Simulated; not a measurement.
# ZrO₂ splits light in two

ZrO₂ in the tetragonal space group P4₂/nmc, a = 3.596 Å and c = 5.177 Å. The run used PBEsol and spin–orbit coupling, from independent transitions between the bands, on a mesh of 8 × 8 × 6 k-points with the bands interpolated in between.

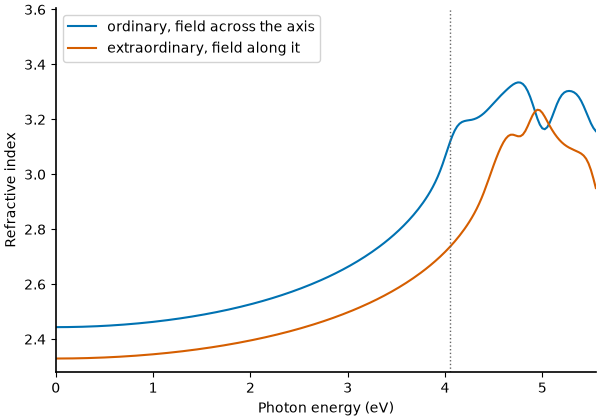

| photon energy (eV) | ordinary | extraordinary | difference |
| --- | --- | --- | --- |
| 0 | 2.444 | 2.329 | −0.115 |
| 1 | 2.463 | 2.345 | −0.118 |
| 2 | 2.527 | 2.395 | −0.132 |
| 3 | 2.663 | 2.497 | −0.166 |

In this calculation the crystal is optically negative below the gap: light polarised along the optic axis sees the lower index, and the difference far below the gap is −0.115. At 4.0 eV, just below the smallest vertical gap of 4.06 eV, it is −0.345. The dotted line marks that gap. The run leaves out local fields, which act differently on the two directions, so the difference may come out otherwise with them.

Excitons, which would raise the index near the gap, are left out. Since PBEsol tends to underestimate gaps, a measured index is probably lower. As a pure bulk crystal this form is stable only at raised temperature.

Run time: 89 s on 8 threads of Intel Xeon at 2.70GHz, shared host (SCF, optical response and bands, PBEsol, spin-orbit, ZrO2, 6 atoms, k-mesh 6×6×5, cutoff 420 eV, dense mesh 8×8×6).
